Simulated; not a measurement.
# MgB₂C₂: crystal structure

MgB₂C₂ in the orthorhombic space group Pnnm, a = 4.617 Å, b = 7.171 Å and c = 2.766 Å. Cell and atoms were relaxed with PBEsol.

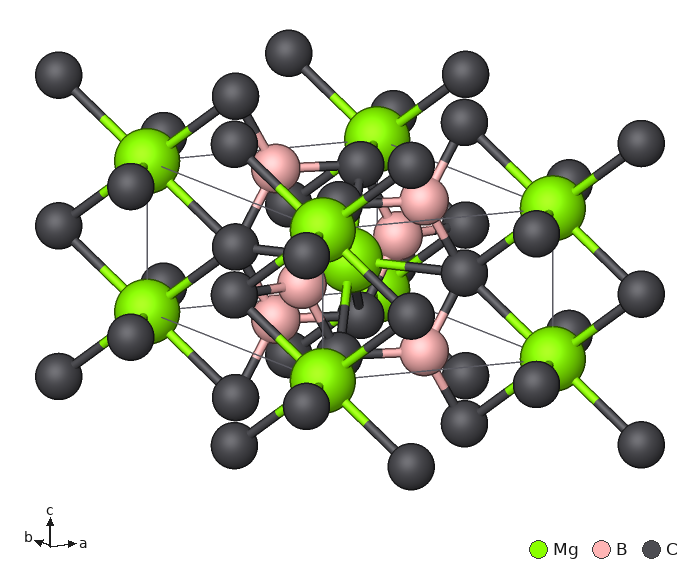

Thin lines mark the conventional cell. Atoms beyond the cell are drawn where they complete the neighbours of those inside.

Each Mg has six C neighbours, 2.33–2.39 Å away. Around each B lie three C, in a flat triangle, 1.57–1.59 Å away. Each C is bound to three B and three Mg. The bonds link all atoms into one three-dimensional net.

With 2 formula units in a cell of 91.6 Å³ the density is 2.54 g/cm³. Whether MgB₂C₂ takes this structure at room conditions isn't tested here.

Run time: 9.5 s on 4 threads of Intel Xeon Platinum 8375C at 2.90GHz (Ice Lake), shared host (cell relaxation, PBEsol, MgB2C2, 10 atoms, k-mesh 6×4×10, cutoff 420 eV).
